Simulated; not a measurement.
**Magnetic state of NiCl2 from several starts**

Aim: find out whether NiCl2 carries moments, and which collinear order costs least.

Program: an electronic-structure code. Level of theory: PBEsol with U = 6 eV on Ni d; plane-wave spin-polarised DFT, collinear, default PAW files, self-consistent single point. Results are calculated unless marked as measured.

The database entry behind the starting cell differs from later determinations by our own check (an axis about 1.8 % long against later determinations), so it need not match the best structure at ambient conditions.

## (1) Starting point

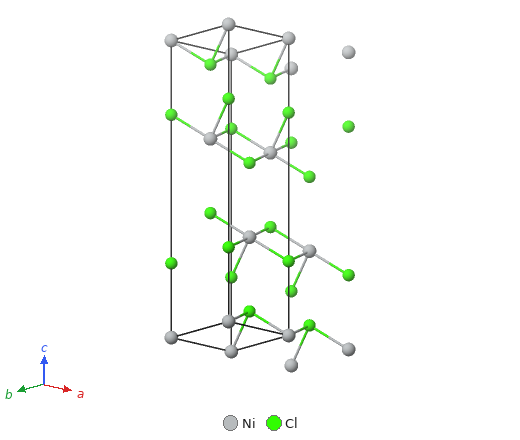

The cell as given, from a free direction (nickel light grey, chlorine green). 2×1×1 cells are drawn. This picture shows the conventional cell, with its axes. Bonds to atoms that aren't drawn are left out. Some periodic images of atoms are drawn too.

## (2) Order 1, typed as ferro +

A self-consistent run from these starting moments shows which magnetic state they lead to.

All moments start parallel, the simplest order.

The input, input.yaml:

```yaml
crystal:
  lattice:
    - [1.7715, 1.0227760019, 5.7783333333]
    - [-1.7715, 1.0227760019, 5.7783333333]
    - [0.0, -2.0455520037, 5.7783333333]
  atoms:
    - { symbol: Ni, position: [0.0, 0.0, 0.0], spin: 2.0 }
    - { symbol: Cl, position: [0.25, 0.25, 0.25] }
    - { symbol: Cl, position: [0.75, 0.75, 0.75] }
magnetization:
  spin_polarized: true
kpoints:
  mp_grid: { grid: [10, 10, 10] }
hamiltonian:
  xc: pbesol
  hubbard: { sites: [{ species: Ni, l: d, u_eff: 6.0 }] }
scf:
  occupations: { method: fermi_dirac, width: 0.05 }
checkpoint:
  write: ground.run
  compress: false
  write_wavefunctions: false
  write_every: 100000
```

The run is started by

```sh
$ dft run input.yaml --threads 4 --pin off --max-ram 8192MiB --backend cpu --events-out ev --progress --plain --runs-dir out
```

Numbers of over 12 decimals in the logs are rounded to 6 here.

The log of the run:

```text
basis.fft_grid_basis auto: the FFT boxes are laid along the combinations [[1, 0, -1], [0, 1, -1], [0, 0, 1]] of the cell's own vectors, 3.543, 3.543 and 6.130 Å long. The dense box has 24×24×45 points. Along the cell's own vectors, as sized, it would have 45×45×45, 3.52 times as many. Of the 12 symmetry operations that the crystal satisfies within crystal.symmetry.tolerance (time reversal apart; of a slab, those that [...]
Ni: projections on atomic orbitals take those of the free atom [Ne] 3s2 3p6 3d8 4s2, of charge +0.00 (hamiltonian.pseudopotentials.projection_atoms); the dataset's partial waves leave at most 1.6e-6 of an orbital's norm unspanned inside its sphere
Cl: projections on atomic orbitals take those of the free atom [Ne] 3s2 3p5, of charge +0.00 (hamiltonian.pseudopotentials.projection_atoms); the dataset's partial waves leave at most 2.1e-7 of an orbital's norm unspanned inside its sphere
Engine: dft, aarch64-unknown-linux-gnu
Pseudopotentials: kind: paw
Pseudopotential: Ni, paw, valence charge 18, recommended cutoff 420 eV (normal), Ni.paw
Pseudopotential: Cl, paw, valence charge 7, recommended cutoff 420 eV (normal), Cl.paw
Functional definition: PBEsol
  exchange = pbesol_x
  correlation = pbesol_c
Crystal: 3 atoms, lattice volume = 62.817 Å³
Basis set: ecut = 420 eV, 1219 PW (Γ), FFT grids on a1−a3, a2−a3, a3
Bands: 21, of which v1, the nominal top of the filled ones, is band 16 counted from 1 (15 counted from 0)
Symmetry: 12 space group operations
Space group: R-3m (ITA 166), of the structure as read, at distance tolerance 4.0e-5 Å
Magnetic group: BNS 166.97 (UNI 1327), of the structure as read, at distance tolerance 4.0e-5 Å
k-points: 116 of 1000
Non-local potential: Ni, projectors of the file, l = 0: 3, l = 1: 2, l = 2: 3, l = 3: 1
Non-local potential: Cl, projectors of the file, l = 0: 2, l = 1: 2, l = 2: 2
PAW form: soft (Blöchl's): semilocal exchange-correlation on the pseudo side does not see the compensation charge
PAW frozen core: Ni, regenerated for the run's functional, and the local potential with it (the file was generated under x = pbe(κ = 0.804, μ = 0.219515), c = pbe(β = 0.066725))
PAW frozen core: Cl, regenerated for the run's functional, and the local potential with it (the file was generated under x = pbe(κ = 0.804, μ = 0.219515), c = pbe(β = 0.066725))
PAW one-centre angular grid: Ni, 590 points (default); XC on 64 Gauss nodes
PAW one-centre angular grid: Cl, 110 points (default); XC on 64 Gauss nodes
Initial density: superposition of atomic densities (chi_scale 0.1, normalization cell, long waves kept (reshape's long-wave potential 0.27 eV rms))
Starting moments: Σ|m| = 2 μB on 1 of 3 sites
Initial wavefunctions: pseudopotential atomic-orbital guess
Functional: x = pbesol(κ = 0.804, μ = 0.123457), c = pbesol(β = 0.046)
SCF iter   1: F=—  HF=-7937.263811 eV  |F-HF|=—  |Δ(HF+E_count)|=         —  Δρ=2.75e-1 (↑6.19e-2 ↓2.75e-1)  dr2=7.18e1  dr2_m=7.15e0  M=0.361 μB ∫|m|=0.375 μB  β_m=0.30  ethr=3.10e-3  ⟨swp⟩=5.4  Hψ=22073  notcnv=0
preconditioner: auto → Kerker (q_TF=auto, 2.438 Å⁻¹)  [metal: Δε(μ)=0.005 eV  Ē_g=12.931 eV  σ=0.050 eV  W_gap=0.02  n_scr=16 (ndim 8)  ℏωp=23.0 eV  f_vac=0.046  D(μ)=5.32/eV (n_scr^D=60)]
spin=Collinear: Kerker preconditioning applied to the charge; magnetization (m = ρ↑ − ρ↓) channel mixes plain (no charge-response kernel on spin).
SCF iter   2: F=—  HF=-7926.586380 eV  |F-HF|=—  |Δ(HF+E_count)|=    1.07e1  Δρ=5.85e-2 (↑2.74e-2 ↓5.85e-2)  dr2=7.37e0  dr2_m=5.86e-1  M=1.808 μB ∫|m|=1.821 μB  β_m=0.30  ethr=3.10e-3  ⟨swp⟩=3.9  Hψ=15447  notcnv=0
SCF iter   3: F=—  HF=-7925.702323 eV  |F-HF|=—  |Δ(HF+E_count)|=   8.84e-1  Δρ=3.63e-2 (↑1.96e-2 ↓3.63e-2)  dr2=1.80e0  dr2_m=1.66e-1  M=1.999 μB ∫|m|=2.018 μB  β_m=1.00  ethr=3.10e-3  ⟨swp⟩=2.6  Hψ=9406  notcnv=0
SCF iter   4: F=—  HF=-7925.738132 eV  |F-HF|=—  |Δ(HF+E_count)|=   3.58e-2  Δρ=1.49e-2 (↑1.49e-2 ↓1.01e-2)  dr2=5.29e-1  dr2_m=4.17e-2  M=2.000 μB ∫|m|=2.061 μB  β_m=1.00  ethr=3.10e-3  ⟨swp⟩=2.9  Hψ=11914  notcnv=0
SCF iter   5: F=—  HF=-7926.504102 eV  |F-HF|=—  |Δ(HF+E_count)|=   7.66e-1  Δρ=5.54e-2 (↑1.08e-2 ↓5.54e-2)  dr2=2.65e0  dr2_m=3.33e-1  M=2.000 μB ∫|m|=2.073 μB  β_m=1.00  ethr=1.65e-3  ⟨swp⟩=3.8  Hψ=9805  notcnv=0
SCF iter   6: F=—  HF=-7926.384753 eV  |F-HF|=—  |Δ(HF+E_count)|=   1.19e-1  Δρ=1.31e-2 (↑1.31e-2 ↓8.58e-3)  dr2=3.16e-1  dr2_m=3.11e-3  M=2.000 μB ∫|m|=2.043 μB  β_m=0.30  ethr=1.65e-3  ⟨swp⟩=3.2  Hψ=10191  notcnv=0  defer=127
SCF iter   7: F=—  HF=-7926.677550 eV  |F-HF|=—  |Δ(HF+E_count)|=   2.93e-1  Δρ=2.71e-2 (↑7.44e-3 ↓2.71e-2)  dr2=6.55e-1  dr2_m=6.56e-2  M=2.000 μB ∫|m|=2.034 μB  β_m=0.30  ethr=9.88e-4  ⟨swp⟩=3.1  Hψ=10048  notcnv=0  defer=87
Mixer restart at iter 7: flushing history
spin-set hold released at iteration 7 (site moments contracting): the magnetisation degrees of freedom join the quasi-Newton model from the next iteration; the mixer history was flushed
SCF iter   8: F=—  HF=-7926.715035 eV  |F-HF|=—  |Δ(HF+E_count)|=   3.75e-2  Δρ=2.63e-3 (↑2.50e-3 ↓2.63e-3)  dr2=2.24e-2  dr2_m=1.09e-4  M=2.000 μB ∫|m|=2.040 μB  β_m=0.35  ethr=9.88e-4  ⟨swp⟩=2.5  Hψ=9662  notcnv=0  defer=18
SCF iter   9: F=—  HF=-7926.801448 eV  |F-HF|=—  |Δ(HF+E_count)|=   8.64e-2  Δρ=3.45e-3 (↑2.64e-3 ↓3.45e-3)  dr2=6.66e-3  dr2_m=3.29e-3  M=2.000 μB ∫|m|=2.040 μB  β_m=0.41  ethr=7.00e-5  ⟨swp⟩=2.1  Hψ=9288  notcnv=0  defer=7
[...]
SCF iter  14: F=—  HF=-7926.920765 eV  |F-HF|=—  |Δ(HF+E_count)|=   3.72e-6  Δρ=1.72e-4 (↑1.33e-5 ↓1.72e-4)  dr2=1.30e-5  dr2_m=4.41e-6  M=2.000 μB ∫|m|=2.033 μB  β_m=0.98  ethr=8.36e-7  ⟨swp⟩=2.1  Hψ=6571  notcnv=0  defer=180
SCF iter  15: F=—  HF=-7926.920770 eV  |F-HF|=—  |Δ(HF+E_count)|=   5.50e-6  Δρ=5.45e-5 (↑1.21e-5 ↓5.45e-5)  dr2=1.01e-6  dr2_m=5.84e-7  M=2.000 μB ∫|m|=2.033 μB  β_m=0.99  ethr=4.08e-8  ⟨swp⟩=2.0  Hψ=8106  notcnv=0  defer=180
iter 16 met the thresholds in force, and the SCF goes on: an eigenvalue changes by 0.78 meV, over its tolerance of 0.50 meV (output.eigenvalues, Limitations)
SCF iter  16: F=-7926.920771 eV  HF=-7926.920771 eV  |F-HF|=4.32e-8  |Δ(HF+E_count)|=   5.82e-7  Δρ=7.82e-6 (↑3.76e-6 ↓7.82e-6)  dr2=4.18e-8  dr2_m=7.78e-9  M=2.000 μB ∫|m|=2.033 μB  β_m=0.99  ethr=3.13e-10  ⟨swp⟩=1.8  Hψ=14716  notcnv=0
SCF iter  17: F=-7926.920771 eV  HF=-7926.920771 eV  |F-HF|=5.47e-9  |Δ(HF+E_count)|=   8.76e-8  Δρ=1.86e-6 (↑1.46e-6 ↓1.86e-6)  dr2=5.03e-9  dr2_m=2.35e-10  M=2.000 μB ∫|m|=2.033 μB  ethr=1.31e-10  ⟨swp⟩=1.4  Hψ=14194  notcnv=0
SCF 1 converged in 17 iterations: F = -7926.920771 eV  dr2 = 5.03e-9
  greatest PAW one-centre occupation: 1.002 electrons in one spin orbital (limit 2), on the Ni atom at site 0 (counted from 0), in its partial waves of l = 1
Symmetry: 4 space group operations
k-points: 282 of 1000
Initial density: read from a saved state, or passed on in memory by an earlier SCF of this step, an earlier step, the calling program or the single point that the run made first
Starting moments: Σ|m| = 2 μB on 1 of 3 sites; this step starts from the density that it was given
Initial wavefunctions: those read from a saved state, or passed on in memory by an earlier step or the calling program
iter 1 solved again at ethr=1.57e-11 eV; its pass at ethr=3.13e-6 eV (dr2=5.01e-9 eV) is discarded
SCF iter   1: F=—  HF=-7926.920771 eV  |F-HF|=—  |Δ(HF+E_count)|=         —  Δρ=1.86e-6 (↑1.46e-6 ↓1.86e-6)  dr2=5.01e-9  dr2_m=2.34e-10  M=2.000 μB ∫|m|=2.033 μB  ethr=1.57e-11  ⟨swp⟩=1.0  Hψ=66701  notcnv=0
preconditioner: auto → none  [insulator: Δε(μ)=2.621 eV  Ē_g=11.890 eV  σ=0.050 eV  W_gap=1.00  n_scr=16 (ndim 8)  ℏωp=23.0 eV  f_vac=0.070  D(μ)=0.00/eV (n_scr^D=0)  ε∞_Penn≈4.7]
SCF iter   2: F=—  HF=-7926.915429 eV  |F-HF|=—  |Δ(HF+E_count)|=   5.34e-3  Δρ=2.25e-3 (↑8.05e-4 ↓2.25e-3)  dr2=5.60e-3  dr2_m=3.28e-4  M=2.000 μB ∫|m|=2.032 μB  ethr=3.13e-6  ⟨swp⟩=1.0  Hψ=60571  notcnv=0
SCF iter   3: F=—  HF=-7926.920742 eV  |F-HF|=—  |Δ(HF+E_count)|=   5.31e-3  Δρ=8.12e-5 (↑6.32e-5 ↓8.12e-5)  dr2=6.38e-6  dr2_m=5.38e-7  M=2.000 μB ∫|m|=2.033 μB  ethr=3.13e-6  ⟨swp⟩=1.0  Hψ=28158  notcnv=0
SCF iter   4: F=-7926.920771 eV  HF=-7926.920771 eV  |F-HF|=5.05e-9  |Δ(HF+E_count)|=   2.89e-5  Δρ=3.08e-6 (↑1.84e-6 ↓3.08e-6)  dr2=1.56e-9  dr2_m=2.25e-9  M=2.000 μB ∫|m|=2.033 μB  ethr=3.13e-10  ⟨swp⟩=1.4  Hψ=26233  notcnv=0
SCF 2 converged in 4 iterations: F = -7926.920771 eV  dr2 = 1.56e-9
an SCF along what the orbitals of the run's state read of its open shells (or to have them read: on a GPU, or by another smearing), with 8 of the crystal's symmetry operations given up (282 k-points in place of 116), reached no lower state that the run goes on to. This is no proof of a minimum
SCF converged after 17 iterations
an eigenvalue changed by more than its tolerance at an iteration that met the thresholds in force, so the SCF went on 1 time: the last check found none over its tolerance
Magnetization: 2.0000 μB (17.0000 up, 15.0000 down)
Absolute magnetization: 2.0309 μB (∫|ρ↑−ρ↓|, with the PAW one-centre terms)
Spin contamination: 0.0020 ħ² per cell (⟨S²⟩ above its minimum at these occupations)
Per-site moments (μB) at R_I (Å): [(1.695671, 1.032990), (0.122690, 1.032990), (0.122690, 1.032990)]
Free energy (F): -7926.920771 eV
Harris-Foulkes:  -7926.920771 eV  (|F-HF|=5.47e-9)
Internal energy: -7926.920771 eV  (E = F + TS)
E sigma→0 (E₀):  -7926.920771 eV
Fermi energy:    5.277257 eV
--- Per-component energies (eV) ---
  E_band       = -572.407203
  E_kinetic    = 591.885814
  E_local      = -6088.106357  (includes V_loc(G=0)·N_el)
  E_nonlocal   = 699.736966
  E_hartree    = 2555.873360
  E_xc         = -291.189740
  E_vxc        = -345.139454  (∫ρ·V_xc dr)
  E_hubbard    = 0.866423  (on-site DFT+U / exact-exchange correction)
  E_vhub       = -23.194933  (the Hubbard potential's part of the band-sum identity)
  E_paw        = -2879.930487  (= ΣΔE_a)
  E_vpaw       = -519.337247  (= ΣTr[D̂ρ^β])
  E_aug_tail   = 0.000668  (compensation charges beyond the density's cutoff)
  E_ewald      = -2516.411570
  E_core_change = 0.354153  (= ΣΔE_core)
  E_smearing   = -0.000000  (= −TS)
  E_closure    = 0.000000  (closes the sum)
  Σ components = -7926.920771   (vs F -7926.920771, Δ=0.00e0)
Occupation matrices written to <dir>
```

Run time: 39 s. Hardware: 4 threads of Arm Neoverse V1, shared host; peak memory 1.9 GiB.

The column dr2 measures how far the density is from self-consistency, as an energy; F and HF (Harris–Foulkes) agree once it is small.

Site moment by atom:

```
atom  site moment (μB)
 Ni1              1.70
 Cl2              0.12
 Cl3              0.12
```

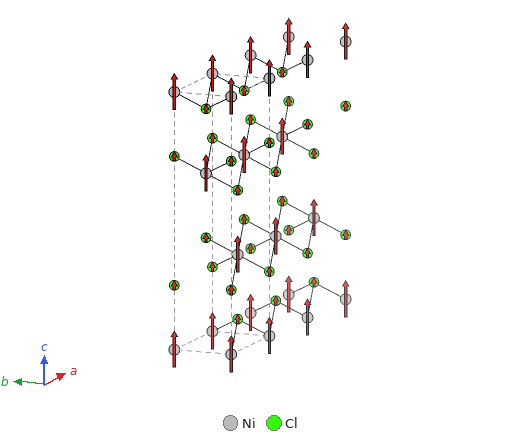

Site moment as arrows, the longest 1.70 μB. Up and down stand for the sign. Arrows give size and sign along the axis of quantisation, drawn up and down the page. Each arrow also spans its atom, so small moments look longer than they are. Bonds to atoms that aren't drawn are left out. 3×1×1 conventional cells are drawn. Some periodic images of atoms are drawn too.

The run ends ferromagnetic, with moments up to 1.70 μB.

## (3) Order 2, typed as antiferro q=(1/2,1/2,1/2) +−

Wavevectors q are in fractions of the reciprocal vectors of the first cell as typed.

Now an order with opposed moments, at the same cutoff and smearing.

To compare like with like, the orbital state of the lowest run so far is carried over.

The cell is doubled to 6 atoms to hold this order.

The input, input.yaml:

```yaml
crystal:
  lattice:
    - [3.543, 2.0455520038, 11.5566666666]
    - [0.0, 2.0455520038, 11.5566666666]
    - [1.7715, -1.0227760018, 11.5566666666]
  atoms:
    - { symbol: Ni, position: [0.0, 0.0, 0.0], spin: 2.0 }
    - { symbol: Ni, position: [0.5, 0.0, 0.0], spin: -2.0 }
    - { symbol: Cl, position: [0.875, 0.25, 0.25] }
    - { symbol: Cl, position: [0.375, 0.25, 0.25] }
    - { symbol: Cl, position: [0.625, 0.75, 0.75] }
    - { symbol: Cl, position: [0.125, 0.75, 0.75] }
magnetization:
  spin_polarized: true
kpoints:
  mp_grid: { grid: [5, 10, 10] }
hamiltonian:
  xc: pbesol
  hubbard:
    occupation_matrices:
      a0_more:
        matrix:
          - [0.998, 0.0, 0.0, 0.0, 0.0]
          - [0.0, 0.998, 0.0, 0.0, 0.0]
          - [0.0, 0.0, 0.998, 0.0, 0.0]
          - [0.0, 0.0, 0.0, 0.998, 0.0]
          - [0.0, 0.0, 0.0, 0.0, 0.998]
      a0_less:
        matrix:
          - [0.9971, 0.0, 0.0, 0.0, 0.0]
          - [0.0, 0.4352, 0.0, 0.0, 0.3912]
          - [0.0, 0.0, 0.4352, 0.3912, 0.0]
          - [0.0, 0.0, 0.3912, 0.7244, 0.0]
          - [0.0, 0.3912, 0.0, 0.0, 0.7244]
    sites:
      - { site: 0, l: d, u_eff: 6.0, starting_ns: [{ spin: up, occupation_matrix: a0_more }, { spin: down, occupation_matrix: a0_less }] }
      - { site: 1, l: d, u_eff: 6.0, starting_ns: [{ spin: up, occupation_matrix: a0_less }, { spin: down, occupation_matrix: a0_more }] }
scf:
  occupations: { method: fermi_dirac, width: 0.05 }
  lower_state_search: "off"
checkpoint:
  write: ground.run
  compress: false
  write_wavefunctions: false
  write_every: 100000
```

The log of the run:

```text
[...]
Crystal: 6 atoms, lattice volume = 125.634 Å³
Basis set: ecut = 420 eV, 2433 PW (Γ), FFT grids on a1−a3, a2−a3, a3
Bands: 41, of which v1, the nominal top of the filled ones, is band 32 counted from 1 (31 counted from 0)
Symmetry: 12 space group operations
[...]
k-points: 58 of 500
[...]
Starting moments: Σ|m| = 4 μB on 2 of 6 sites
Starting magnetic order: antiferromagnet; a translation exchanges its spin sublattices: spin-degenerate at every k-point
[...]
SCF iter   1: F=—  HF=-15871.174782 eV  |F-HF|=—  |Δ(HF+E_count)|=         —  Δρ=1.93e-1 (↑1.93e-1 ↓1.93e-1)  dr2=1.37e2  dr2_m=1.31e1  M=0.000 μB ∫|m|=1.451 μB  β_m=0.30  ethr=3.10e-3  ⟨swp⟩=6.7  Hψ=9553  notcnv=0  defer=9
[...]
SCF iter   2: F=—  HF=-15855.171147 eV  |F-HF|=—  |Δ(HF+E_count)|=    1.60e1  Δρ=5.54e-2 (↑5.54e-2 ↓5.54e-2)  dr2=4.44e0  dr2_m=1.23e0  M=0.000 μB ∫|m|=3.983 μB  β_m=1.00  ethr=3.10e-3  ⟨swp⟩=4.0  Hψ=6832  notcnv=0  defer=142
[...]
spin=Collinear: Resta preconditioning applied to the charge; magnetization (m = ρ↑ − ρ↓) channel mixes plain (no charge-response kernel on spin).
SCF iter   3: F=—  HF=-15853.383513 eV  |F-HF|=—  |Δ(HF+E_count)|=    1.79e0  Δρ=2.15e-2 (↑2.15e-2 ↓2.15e-2)  dr2=1.94e0  dr2_m=6.37e-3  M=0.000 μB ∫|m|=4.018 μB  β_m=0.30  ethr=3.10e-3  ⟨swp⟩=3.0  Hψ=5187  notcnv=0  defer=142
[...]
SCF iter  17: F=-15853.845207 eV  HF=-15853.845207 eV  |F-HF|=4.32e-9  |Δ(HF+E_count)|=   3.58e-8  Δρ=1.38e-6 (↑1.38e-6 ↓1.38e-6)  dr2=6.84e-9  dr2_m=8.88e-10  M=0.000 μB ∫|m|=4.044 μB  ethr=2.81e-11  ⟨swp⟩=1.0  Hψ=6596  notcnv=0
SCF 1 converged in 17 iterations: F = -15853.845207 eV  dr2 = 6.84e-9
[...]
SCF converged after 17 iterations
[...]
Magnetization: 0.0000 μB (32.0000 up, 32.0000 down)
Absolute magnetization: 4.0408 μB (∫|ρ↑−ρ↓|, with the PAW one-centre terms)
[...]
Per-site moments (μB) at R_I (Å): [(1.693963, 1.032990), (-1.693963, 1.032990), (-0.119664, 1.032990), (0.119664, 1.032990), (0.119664, 1.032990), (-0.119664, 1.032990)]
Free energy (F): -15853.845207 eV
[...]
Internal energy: -15853.845207 eV  (E = F + TS)
E sigma→0 (E₀):  -15853.845207 eV
Fermi energy:    5.272156 eV
[...]
--- Specified on-site occupations, and those of the state reported ---
  electrons in the specified blocks: 16.6126 specified, 16.6210 found
  site 0 (l=d) ↓: largest change of an orbital's occupation 0.0007; electrons 3.3163 specified, 3.3177 found; spectral distance 0.0010
  site 1 (l=d) ↑: largest change of an orbital's occupation 0.0007; electrons 3.3163 specified, 3.3177 found; spectral distance 0.0010
[...]
Occupation matrices written to <dir>
```

It took 9.9 s on 4 threads; peak memory 0.77 GiB; 38 s of CPU time.

Site moment by atom:

```
atom  site moment (μB)
 Ni1              1.69
 Ni2             -1.69
 Cl3             -0.12
 Cl4              0.12
 Cl5              0.12
 Cl6             -0.12
```

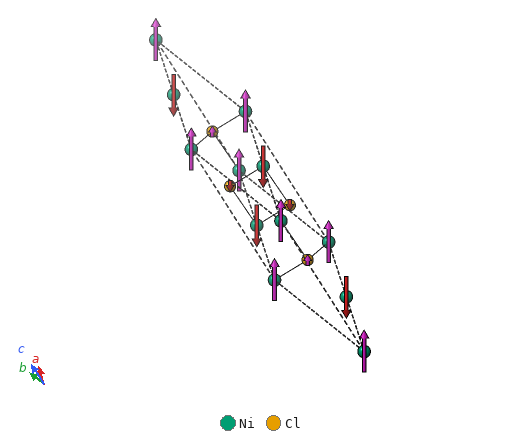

Site moment as arrows, the longest 1.69 μB. Up and down stand for the sign. Arrows give size and sign along the axis of quantisation, drawn up and down the page. Each arrow also spans its atom, so small moments look longer than they are. The two directions have two colours. Bonds to atoms that aren't drawn are left out. Some periodic images of atoms are drawn too.

The run ends antiferromagnetic, with moments up to 1.69 μB, 0.611 meV an atom below the first run in free energy.

(Part 1 of 2 ends here.)

[Logs and program files are shortened in this print: banners, set-up blocks, solver, clock and traceback lines can be left out without a mark of their own.]

[Logs are printed without paths, hosts, clocks, repeated set-up lines and the standing remarks that a program may print on its own settings, such as how far it seeks lower states.]

[Hosts, paths, dates, database ids (printed as entryN), source tags and the programs' standing remarks are cut or masked in the printed files.]

[Where a cell is said to come from a database of computed structures, the database is the Materials Project.]
